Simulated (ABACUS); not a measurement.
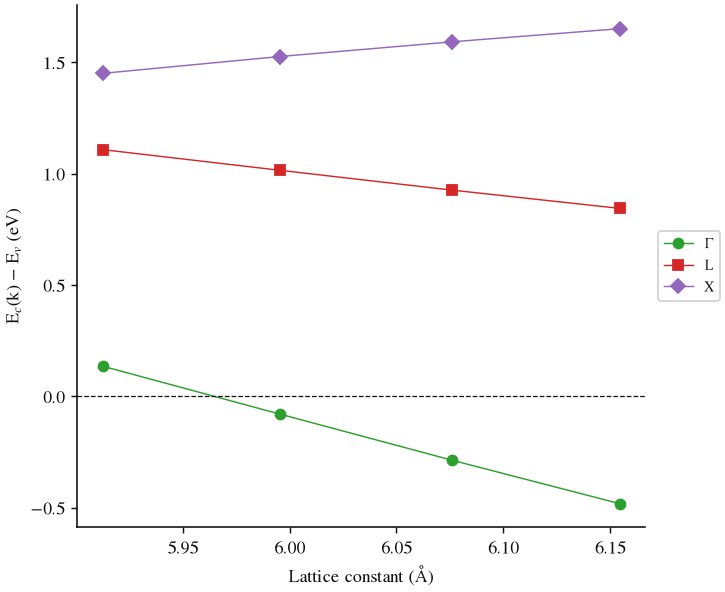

Lowest conduction level at each named k point, counted from the valence-band top at Γ. A negative value at Γ means that the s-like level, then filled, lies under the p-like triplet: the bands are inverted and there is no gap.

System: zincblende InAs, space group F-43m, 2 atoms in the primitive cell. The cell is scaled uniformly. Computed with ABACUS 3.10.1: B86bPBE, unnamed-code NC PBE, no spin polarisation, no spin-orbit coupling, 6×6×6 k mesh, 1143 eV cutoff, Fermi-Dirac smearing of 0.05 eV.

Q: How does each level move from a = 5.913 Å to a = 6.154 Å?

A: Γ falls by 0.61 eV, L falls by 0.27 eV and X rises by 0.20 eV.

Q: Which of these conduction levels is lowest, and does that change?

A: The lowest is the one at Γ, over the whole range.

Q: What are the deformation potentials dE/d ln V?

A: Straight lines against ln V have slopes of −5.1 eV at Γ, −2.2 eV at L and +1.7 eV at X.

The values:
| cell | Γ (eV) | L (eV) | X (eV) |
| --- | --- | --- | --- |
| a = 5.913 Å | 0.13 | 1.11 | 1.45 |
| a = 5.995 Å | −0.08 | 1.01 | 1.53 |
| a = 6.076 Å | −0.29 | 0.93 | 1.59 |
| a = 6.154 Å | −0.48 | 0.84 | 1.65 |

The potentials were made for another functional. Spin-orbit coupling is left out, which matters for In and As. LDA, GGA and most meta-GGA functionals understate gaps. Measured InAs has a positive gap at its own volume; this functional understates it.

Time and hardware: 4 timed runs behind this (B86bPBE equation of state; inputs of 2 atoms) took 6.7 to 7.6 s of wall time each, on 4 MPI ranks of Intel Xeon Platinum 8488C (Sapphire Rapids). The hosts were shared with other jobs, which can slow a run.
